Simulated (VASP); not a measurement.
## LaMoP2N: energy above the fitted minimum against volume, fitted and tested on a withheld row

System: LaMoP2N, 1 La, 1 Mo, 2 P and 1 N in the cell. It takes the structure of a Materials Project entry for LaMoN3 (space group 99 there), with some of its atoms replaced by other elements, volume scaled by an estimate. From the study “LaMoP2N with PBEsol: from relaxation to properties”.

Method: Birch-Murnaghan fit, PBEsol; plane waves and PAW; invented cell (VASP 6.6.1). The other levels ran on the cell relaxed with PBEsol, and without spin-orbit coupling unless named. Spin-orbit coupling is left out, and with elements this heavy it would split and shift bands near the Fermi level. Magnetism was not tested. All values are for a static lattice at zero temperature.

Computed values, one withheld:

| volume (Å³/atom) | energy above the fitted minimum (eV/atom) |
| --- | --- |
| 16.185 | 0.03347 |
| 16.529 | 0.01445 |
| 16.874 | ? |
| 17.218 | 0.00000 |
| 17.562 | 0.00302 |
| 17.907 | 0.01195 |
| 18.251 | 0.02619 |

What energy above the fitted minimum should the row at volume = 16.874 Å³/atom hold? Fit a suitable law to the other rows.

**Law.** Energy against volume follows the Birch–Murnaghan form, which is a polynomial in the Eulerian strain: third order, a cubic in t = (V/17.218)^(−2/3) − 1. In symbols, E = c0 + c1 t + c2 t² + c3 t³, with energy above the fitted minimum in eV/atom.

**Fit.** Least squares on 6 rows gives c0 = 8.1582e-7, c1 = 0.0114633, c2 = 18.4657 and c3 = 3.2435.

```csv
volume (Å³/atom),t,computed,fit,computed − fit
16.185,0.042109,0.03347,0.033469,0.000001
16.529,0.0276,0.01445,0.014452,-0.000002
17.218,0,0.00000,0.000001,-0.000001
17.562,-0.013102,0.00302,0.003013,0.000007
17.907,-0.025818,0.01195,0.011958,-0.000008
18.251,-0.038098,0.02619,0.026187,0.000003
```

The slope vanishes at t = -3.10e-4, so the minimum lies at V = 17.218 × (1 + t)^(−3/2) = 17.23 Å³/atom. There B = V d²E/dV² = (4/9)(1 + t)² (d²E/dt²) / V = 153 GPa.

**Prediction.** At volume = 16.874 Å³/atom, t = 0.013545, so the law predicts 0.003552 eV/atom. The computed value is 0.00357 eV/atom, 0.000018 above the prediction. The row lies between fitted rows, so this is an interpolation. The miss is 3.9 times the rms residual of the fit, 0.000005.

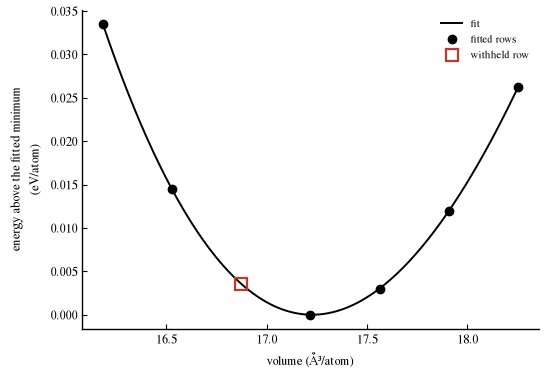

The rows, the fitted law and the withheld row.

Wall times in the study that this comes from, which may hold more runs than are used here (VASP, PBEsol, LaMoP2N, 5 atoms, cutoff 520 eV), all on 2 MPI ranks of Intel Xeon 6975P-C (Granite Rapids), shared host:

| run | k-mesh | runs | wall time |
| --- | --- | --- | --- |
| cell relaxation | 4×4×5 | 1 | 4.1 min |
| SCF | 4×4×5 | 8 | 24 to 25 s each |
| SCF and bands | 4×4×5 | 1 | 71 s |
| SCF and DOS | 6×6×7 | 1 | 88 s |

[Lines on the potential files, build, host, timing and source positions are cut from VASP's logs without a mark.]

[Logs are printed without paths, hosts, clocks, repeated set-up lines and the standing remarks that a program may print on its own settings, such as how far it seeks lower states.]

[Hosts, paths, dates, database ids (printed as entryN), source tags and the programs' standing remarks are cut or masked in the printed files.]

[A measured line is paired with the nearest computed mode of its activity, which favours agreement.]

[In band tables of VASP the shares of atoms and orbitals are scaled to a sum of 1 inside the atoms' spheres.]
